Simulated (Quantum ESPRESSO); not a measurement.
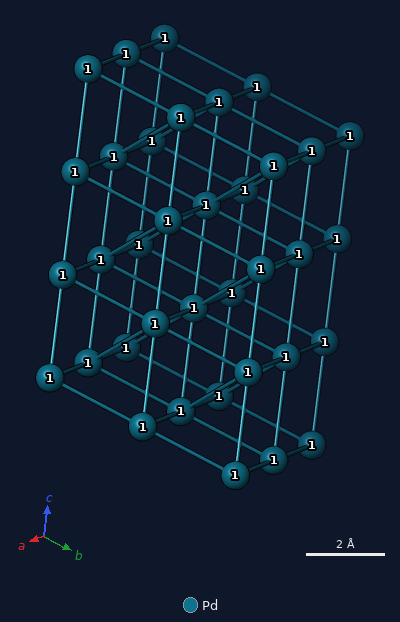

The input geometry (ball-and-stick view of the cell of the calculation, repeated 2 × 2 × 3, seen slightly off an axis; atoms are numbered from 1 in the order of the input). An atom can appear more than once, as a periodic image. Near neighbours in the periodic cell (some may lie outside the picture): Pd has 8 Pd at 2.72 Å.

## Pd: band-structure run (part 1 of 2)

System: Pd (Im-3m, 1 atom in the cell).
Method: Kohn-Sham DFT of a periodic cell, PBEsol, GBRV 1.5 PBEsol, no spin polarisation (Quantum ESPRESSO 7.5).

The structure derives from a Materials Project entry.

## The input
```
&CONTROL
  calculation = 'scf'
  prefix = 'pwscf'
  outdir = './tmp'
  pseudo_dir = './pseudo'
  tprnfor = .true.
  tstress = .true.
  disk_io = 'low'
/
&SYSTEM
  ibrav = 0
  nat = 1
  ntyp = 1
  ecutwfc = 45
  ecutrho = 360
  nbnd = 14
  occupations = 'smearing'
  smearing = 'fd'
  degauss = 0.00367493
/
&ELECTRONS
  conv_thr = 2d-10
  electron_maxstep = 120
  mixing_beta = 0.5
/
ATOMIC_SPECIES
Pd   106.4200 pd_pbesol_v1.4.uspp.F.UPF
CELL_PARAMETERS angstrom
  -1.5722810000    1.5722810000    1.5722810000
   1.5722810000   -1.5722810000    1.5722810000
   1.5722810000    1.5722810000   -1.5722810000
ATOMIC_POSITIONS crystal
Pd     0.0000000000    0.0000000000    0.0000000000
K_POINTS automatic
12 12 12 0 0 0
```

## File bands.in
```
&CONTROL
  calculation = 'bands'
  prefix = 'pwscf'
  outdir = './tmp'
  pseudo_dir = './pseudo'
  disk_io = 'low'
  verbosity = 'high'
/
&SYSTEM
  ibrav = 0
  nat = 1
  ntyp = 1
  ecutwfc = 45
  ecutrho = 360
  nbnd = 14
  occupations = 'smearing'
  smearing = 'fd'
  degauss = 0.00367493
/
&ELECTRONS
  conv_thr = 1d-08
  electron_maxstep = 120
  mixing_beta = 0.5
  diago_full_acc = .true.
  startingwfc = 'random'
/
ATOMIC_SPECIES
Pd   106.4200 pd_pbesol_v1.4.uspp.F.UPF
CELL_PARAMETERS angstrom
  -1.5722810000    1.5722810000    1.5722810000
   1.5722810000   -1.5722810000    1.5722810000
   1.5722810000    1.5722810000   -1.5722810000
ATOMIC_POSITIONS crystal
Pd     0.0000000000    0.0000000000    0.0000000000
K_POINTS crystal
60
 0.0000000000  0.0000000000  0.0000000000 1
 0.0416666667 -0.0416666667  0.0416666667 1
 0.0833333333 -0.0833333333  0.0833333333 1
 0.1250000000 -0.1250000000  0.1250000000 1
 0.1666666667 -0.1666666667  0.1666666667 1
 0.2083333333 -0.2083333333  0.2083333333 1
 0.2500000000 -0.2500000000  0.2500000000 1
 0.2916666667 -0.2916666667  0.2916666667 1
 0.3333333333 -0.3333333333  0.3333333333 1
 0.3750000000 -0.3750000000  0.3750000000 1
 0.4166666667 -0.4166666667  0.4166666667 1
 0.4583333333 -0.4583333333  0.4583333333 1
 0.5000000000 -0.5000000000  0.5000000000 1
 0.4375000000 -0.4375000000  0.5000000000 1
 0.3750000000 -0.3750000000  0.5000000000 1
 0.3125000000 -0.3125000000  0.5000000000 1
 0.2500000000 -0.2500000000  0.5000000000 1
 0.1875000000 -0.1875000000  0.5000000000 1
 0.1250000000 -0.1250000000  0.5000000000 1
 0.0625000000 -0.0625000000  0.5000000000 1
 0.0000000000  0.0000000000  0.5000000000 1
 0.0000000000  0.0000000000  0.4444444444 1
 0.0000000000  0.0000000000  0.3888888889 1
 0.0000000000  0.0000000000  0.3333333333 1
 0.0000000000  0.0000000000  0.2777777778 1
 0.0000000000  0.0000000000  0.2222222222 1
 0.0000000000  0.0000000000  0.1666666667 1
 0.0000000000  0.0000000000  0.1111111111 1
 0.0000000000  0.0000000000  0.0555555556 1
 0.0000000000  0.0000000000  0.0000000000 1
 0.0227272727  0.0227272727  0.0227272727 1
 0.0454545455  0.0454545455  0.0454545455 1
 0.0681818182  0.0681818182  0.0681818182 1
 0.0909090909  0.0909090909  0.0909090909 1
 0.1136363636  0.1136363636  0.1136363636 1
 0.1363636364  0.1363636364  0.1363636364 1
 0.1590909091  0.1590909091  0.1590909091 1
 0.1818181818  0.1818181818  0.1818181818 1
 0.2045454545  0.2045454545  0.2045454545 1
 0.2272727273  0.2272727273  0.2272727273 1
 0.2500000000  0.2500000000  0.2500000000 1
 0.2708333333  0.1875000000  0.2708333333 1
 0.2916666667  0.1250000000  0.2916666667 1
 0.3125000000  0.0625000000  0.3125000000 1
 0.3333333333  0.0000000000  0.3333333333 1
 0.3541666667 -0.0625000000  0.3541666667 1
 0.3750000000 -0.1250000000  0.3750000000 1
 0.3958333333 -0.1875000000  0.3958333333 1
 0.4166666667 -0.2500000000  0.4166666667 1
 0.4375000000 -0.3125000000  0.4375000000 1
 0.4583333333 -0.3750000000  0.4583333333 1
 0.4791666667 -0.4375000000  0.4791666667 1
 0.5000000000 -0.5000000000  0.5000000000 1
 0.2500000000  0.2500000000  0.2500000000 1
 0.2083333333  0.2083333333  0.2916666667 1
 0.1666666667  0.1666666667  0.3333333333 1
 0.1250000000  0.1250000000  0.3750000000 1
 0.0833333333  0.0833333333  0.4166666667 1
 0.0416666667  0.0416666667  0.4583333333 1
 0.0000000000  0.0000000000  0.5000000000 1
```

Run on 2 threads of Arm Neoverse V2, 24 GiB of memory available, shared host.

Launch command:
```bash
OMP_NUM_THREADS=1 mpirun -n 2 pw.x -nk 2 -in pw.in > pw.out
OMP_NUM_THREADS=1 mpirun -n 2 pw.x -nk 2 -in bands.in > bands.out
```

## What the program printed
```
This program is part of the open-source Quantum ESPRESSO suite
     for quantum simulation of materials; please cite
         "P. Giannozzi et al., J. Phys.:Condens. Matter 21 395502 (2009);
         "P. Giannozzi et al., J. Phys.:Condens. Matter 29 465901 (2017);
         "P. Giannozzi et al., J. Chem. Phys. 152 154105 (2020);
          URL
     in publications or presentations arising from this work. More details at

     Message from routine setup:
     using ibrav=0 with symmetry is DISCOURAGED, use correct ibrav instead

     K-points division:     npool     =       2
     Subspace diagonalization in iterative solution of the eigenvalue problem:
     a serial algorithm will be used

     G-vector sticks info
     --------------------
     sticks:   dense  smooth     PW     G-vecs:    dense   smooth      PW
     Sum         713     345    139                12113     4213    1061

     Using Slab Decomposition

     bravais-lattice index     =            0
     lattice parameter (alat)  =       5.1462  a.u.
     unit-cell volume          =     104.9173 (a.u.)^3
     number of atoms/cell      =            1
     number of atomic types    =            1
     number of electrons       =        16.00
     number of Kohn-Sham states=           14
     kinetic-energy cutoff     =      45.0000  Ry
     charge density cutoff     =     360.0000  Ry
     scf convergence threshold =      2.0E-10
     mixing beta               =       0.5000
     number of iterations used =            8  plain     mixing
     Exchange-correlation= SLA  PW   PSX  PSC
                           (   1   4  10   8   0   0   0)

     celldm(1)=   5.146236  celldm(2)=   0.000000  celldm(3)=   0.000000
     celldm(4)=   0.000000  celldm(5)=   0.000000  celldm(6)=   0.000000

     crystal axes: (cart. coord. in units of alat)
               a(1) = (  -0.577350   0.577350   0.577350 )
               a(2) = (   0.577350  -0.577350   0.577350 )
               a(3) = (   0.577350   0.577350  -0.577350 )

     reciprocal axes: (cart. coord. in units 2 pi/alat)
               b(1) = ( -0.000000  0.866025  0.866025 )
               b(2) = (  0.866025 -0.000000  0.866025 )
               b(3) = (  0.866025  0.866025  0.000000 )

     PseudoPot. # 1 for Pd read from file:
     pd_pbesol_v1.4.uspp.F.UPF
     Pseudo is Ultrasoft + core correction, Zval = 16.0
     Generated by new atomic code, or converted to UPF format
     Using radial grid of  887 points,  6 beta functions with:
                l(1) =   0
                l(2) =   0
                l(3) =   1
                l(4) =   1
                l(5) =   2
                l(6) =   2
     Q(r) pseudized with  8 coefficients,  rinner =    1.130   1.130   1.130
                                                       1.130   1.130

     atomic species   valence    mass     pseudopotential
     Pd               16.00   106.42000     Pd( 1.00)

     48 Sym. Ops., with inversion, found

   Cartesian axes

     site n.     atom                  positions (alat units)
         1        Pd     tau(   1) = (   0.0000000   0.0000000   0.0000000  )

     number of k points=    72  Fermi-Dirac smearing, width (Ry)=  0.0037
                       cart. coord. in units 2pi/alat
        k(    1) = (   0.0000000   0.0000000   0.0000000), wk =   0.0011574
        k(    2) = (   0.0721688   0.0721688   0.0000000), wk =   0.0138889
        k(    3) = (   0.1443376   0.1443376   0.0000000), wk =   0.0138889
        k(    4) = (   0.2165064   0.2165064   0.0000000), wk =   0.0138889
        k(    5) = (   0.2886751   0.2886751   0.0000000), wk =   0.0138889
        k(    6) = (   0.3608439   0.3608439   0.0000000), wk =   0.0138889
        k(    7) = (  -0.4330127  -0.4330127   0.0000000), wk =   0.0069444
        k(    8) = (   0.1443376   0.0721688   0.0721688), wk =   0.0277778
        k(    9) = (   0.2165064   0.1443376   0.0721688), wk =   0.0555556
        k(   10) = (   0.2886751   0.2165064   0.0721688), wk =   0.0555556
        k(   11) = (   0.3608439   0.2886751   0.0721688), wk =   0.0555556
        k(   12) = (   0.4330127   0.3608439   0.0721688), wk =   0.0555556
        k(   13) = (   0.2886751   0.1443376   0.1443376), wk =   0.0277778
        k(   14) = (   0.3608439   0.2165064   0.1443376), wk =   0.0555556
        k(   15) = (   0.4330127   0.2886751   0.1443376), wk =   0.0555556
        k(   16) = (   0.5051815   0.3608439   0.1443376), wk =   0.0277778
        k(   17) = (   0.4330127   0.2165064   0.2165064), wk =   0.0277778
        k(   18) = (   0.5051815   0.2886751   0.2165064), wk =   0.0555556
        k(   19) = (   0.5773503   0.2886751   0.2886751), wk =   0.0092593
        k(   20) = (   0.1443376   0.1443376   0.1443376), wk =   0.0092593
        k(   21) = (   0.2165064   0.2165064   0.1443376), wk =   0.0277778
        k(   22) = (   0.2886751   0.2886751   0.1443376), wk =   0.0277778
        k(   23) = (   0.3608439   0.3608439   0.1443376), wk =   0.0277778
        k(   24) = (   0.4330127   0.4330127   0.1443376), wk =   0.0138889
        k(   25) = (  -0.0000000  -0.0000000   0.1443376), wk =   0.0069444
        k(   26) = (   0.2886751   0.2165064   0.2165064), wk =   0.0277778
        k(   27) = (   0.3608439   0.2886751   0.2165064), wk =   0.0555556
        k(   28) = (   0.4330127   0.3608439   0.2165064), wk =   0.0555556
        k(   29) = (   0.0000000  -0.0721688   0.2165064), wk =   0.0277778
        k(   30) = (   0.4330127   0.2886751   0.2886751), wk =   0.0277778
        k(   31) = (   0.5051815   0.3608439   0.2886751), wk =   0.0277778
        k(   32) = (   0.0000000  -0.1443376   0.2886751), wk =   0.0277778
        k(   33) = (   0.0721688  -0.0721688   0.2886751), wk =   0.0277778
        k(   34) = (  -0.0000000  -0.2165064   0.3608439), wk =   0.0277778
        k(   35) = (   0.0721688  -0.1443376   0.3608439), wk =   0.0555556
        k(   36) = (   0.0000000  -0.2886751   0.4330127), wk =   0.0277778
        k(   37) = (   0.0721688  -0.2165064   0.4330127), wk =   0.0555556
        k(   38) = (   0.1443376  -0.1443376   0.4330127), wk =   0.0277778
        k(   39) = (  -0.8660254  -0.3608439  -0.3608439), wk =   0.0138889
        k(   40) = (  -0.7938566  -0.2886751  -0.3608439), wk =   0.0555556
        k(   41) = (  -0.7216878  -0.2165064  -0.3608439), wk =   0.0555556
        k(   42) = (  -0.7216878  -0.2886751  -0.2886751), wk =   0.0277778
        k(   43) = (  -0.6495191  -0.2165064  -0.2886751), wk =   0.0277778
        k(   44) = (   0.2886751   0.2886751   0.2886751), wk =   0.0092593
        k(   45) = (   0.3608439   0.3608439   0.2886751), wk =   0.0277778
        k(   46) = (   0.4330127   0.4330127   0.2886751), wk =   0.0138889
        k(   47) = (   0.0000000   0.0000000   0.2886751), wk =   0.0069444
        k(   48) = (   0.4330127   0.3608439   0.3608439), wk =   0.0277778
        k(   49) = (   0.0000000  -0.0721688   0.3608439), wk =   0.0277778
        k(   50) = (  -0.0000000  -0.1443376   0.4330127), wk =   0.0277778
        k(   51) = (   0.0721688  -0.0721688   0.4330127), wk =   0.0277778
        k(   52) = (   0.0000000  -0.2165064   0.5051815), wk =   0.0277778
        k(   53) = (   0.0721688  -0.1443376   0.5051815), wk =   0.0555556
        k(   54) = (  -0.8660254  -0.2886751  -0.2886751), wk =   0.0138889
        k(   55) = (  -0.7938566  -0.2165064  -0.2886751), wk =   0.0555556
        k(   56) = (  -0.7216878  -0.1443376  -0.2886751), wk =   0.0277778
        k(   57) = (  -0.7216878  -0.2165064  -0.2165064), wk =   0.0277778
        k(   58) = (   0.4330127   0.4330127   0.4330127), wk =   0.0023148
        k(   59) = (   0.0000000   0.0000000   0.4330127), wk =   0.0069444
        k(   60) = (  -0.0000000  -0.0721688   0.5051815), wk =   0.0277778
        k(   61) = (   0.0000000  -0.1443376   0.5773503), wk =   0.0277778
        k(   62) = (   0.0721688  -0.0721688   0.5773503), wk =   0.0277778
        k(   63) = (  -0.8660254  -0.2165064  -0.2165064), wk =   0.0138889
        k(   64) = (  -0.7938566  -0.1443376  -0.2165064), wk =   0.0555556
        k(   65) = (  -0.7216878  -0.1443376  -0.1443376), wk =   0.0092593
        k(   66) = (  -0.0000000  -0.0000000   0.5773503), wk =   0.0069444
        k(   67) = (   0.0000000  -0.0721688   0.6495191), wk =   0.0277778
        k(   68) = (  -0.8660254  -0.1443376  -0.1443376), wk =   0.0138889
        k(   69) = (  -0.7938566  -0.0721688  -0.1443376), wk =   0.0277778
        k(   70) = (   0.0000000   0.0000000   0.7216878), wk =   0.0069444
        k(   71) = (  -0.8660254  -0.0721688  -0.0721688), wk =   0.0138889
        k(   72) = (  -0.8660254  -0.8660254  -0.8660254), wk =   0.0011574

     Dense  grid:    12113 G-vectors     FFT dimensions: (  32,  32,  32)

     Smooth grid:     4213 G-vectors     FFT dimensions: (  24,  24,  24)

     Initial potential from superposition of free atoms

     starting charge      15.5000, renormalised to      16.0000

     negative rho (up, down):  7.593E-02 0.000E+00
     Starting wfcs are   12 randomized atomic wfcs +    2 random wfcs

     Self-consistent Calculation

     iteration #  1     ecut=    45.00 Ry     beta= 0.50
     Davidson diagonalization with overlap
     ethr =  1.00E-02,  avg # of iterations =  4.4

     negative rho (up, down):  7.616E-02 0.000E+00

     total energy              =    -198.25432049 Ry
     estimated scf accuracy    <       1.22223514 Ry

     iteration #  2     ecut=    45.00 Ry     beta= 0.50
     Davidson diagonalization with overlap
     ethr =  7.64E-03,  avg # of iterations =  2.0

     negative rho (up, down):  7.652E-02 0.000E+00

     total energy              =    -198.59379923 Ry
     estimated scf accuracy    <       0.19591813 Ry

     iteration #  3     ecut=    45.00 Ry     beta= 0.50
     Davidson diagonalization with overlap
     ethr =  1.22E-03,  avg # of iterations =  1.9

     negative rho (up, down):  7.684E-02 0.000E+00

     total energy              =    -198.63433741 Ry
     estimated scf accuracy    <       0.00151673 Ry

     iteration #  4     ecut=    45.00 Ry     beta= 0.50
     Davidson diagonalization with overlap
     ethr =  9.48E-06,  avg # of iterations =  2.9

     negative rho (up, down):  7.696E-02 0.000E+00

     total energy              =    -198.63454659 Ry
     estimated scf accuracy    <       0.00008348 Ry

     iteration #  5     ecut=    45.00 Ry     beta= 0.50
     Davidson diagonalization with overlap
     ethr =  5.22E-07,  avg # of iterations =  1.3

     negative rho (up, down):  7.709E-02 0.000E+00

     total energy              =    -198.63455992 Ry
     estimated scf accuracy    <       0.00000155 Ry

     iteration #  6     ecut=    45.00 Ry     beta= 0.50
     Davidson diagonalization with overlap
     ethr =  9.67E-09,  avg # of iterations =  1.6

     negative rho (up, down):  7.710E-02 0.000E+00

     total energy              =    -198.63456006 Ry
     estimated scf accuracy    <       0.00000010 Ry

     iteration #  7     ecut=    45.00 Ry     beta= 0.50
     Davidson diagonalization with overlap
     ethr =  6.35E-10,  avg # of iterations =  2.0

     negative rho (up, down):  7.710E-02 0.000E+00

     total energy              =    -198.63456009 Ry
     estimated scf accuracy    <          3.0E-10 Ry

     iteration #  8     ecut=    45.00 Ry     beta= 0.50
     Davidson diagonalization with overlap
     ethr =  1.86E-12,  avg # of iterations =  2.4

     negative rho (up, down):  7.710E-02 0.000E+00

     End of self-consistent calculation

          k = 0.0000 0.0000 0.0000 (   555 PWs)   bands (ev):

   -32.2064 -32.2064 -32.2064  10.4038  14.5081  14.5081  14.5081  16.3802
    16.3802  37.1078  37.1078  37.1078  44.4245  44.4245

          k = 0.0722 0.0722 0.0000 (   543 PWs)   bands (ev):

   -32.2302 -32.2146 -32.2062  10.6583  14.4256  14.5118  14.6854  16.2872
    16.3871  36.7682  37.0846  37.3738  42.7470  43.4888

          k = 0.1443 0.1443 0.0000 (   539 PWs)   bands (ev):

   -32.2950 -32.2372 -32.2059  11.3535  14.2067  14.5253  15.1930  16.1208
    16.4108  35.2309  36.5311  38.0920  41.8701  41.8833

          k = 0.2165 0.2165 0.0000 (   543 PWs)   bands (ev):

   -32.3826 -32.2678 -32.2054  12.1613  13.9216  14.7674  15.9522  16.0759
    16.4563  32.3586  35.1877  39.0430  39.3561  41.4554

          k = 0.2887 0.2887 0.0000 (   549 PWs)   bands (ev):

   -32.4693 -32.2984 -32.2049  12.4579  13.6510  15.8148  16.2133  16.5178
    16.8115  29.0917  33.8141  37.0233  39.9404  41.6618

          k = 0.3608 0.3608 0.0000 (   537 PWs)   bands (ev):
```

The PBEsol band structure behind this needed 6.6 s (wall time) on 2 MPI ranks of Arm Neoverse V2. The machine was shared with other jobs.
